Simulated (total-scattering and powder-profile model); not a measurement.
# Cu₃P: how vibrations blur the distances

Cu₃P in the trigonal space group P3̄m1; a = 4.092 Å and c = 7.186 Å. G(r) was computed for X-rays from the same positions with three strengths of thermal motion, and cut at Q = 22 Å⁻¹.

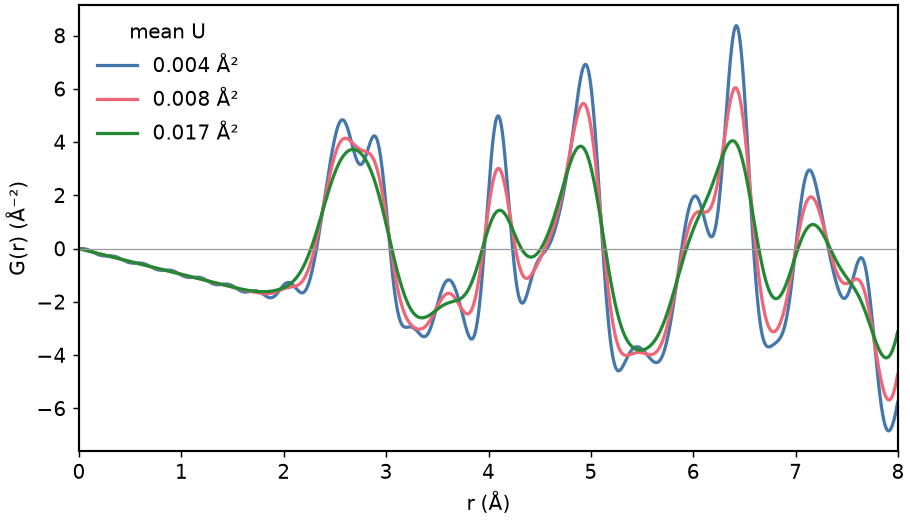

The highest peak shown, at 6.42 Å, sinks from 8.4 to 4.1 Å⁻² as the mean square displacement of the atoms (along one direction) goes from 0.004 to 0.017 Å². A pair's distance spreads by the displacements of both atoms, so its peak has the variance Uᵢ + Uⱼ; the number of pairs, and with it the area, stays. In this model the atoms move independently. Real neighbours move partly together, which keeps the first peaks sharper.
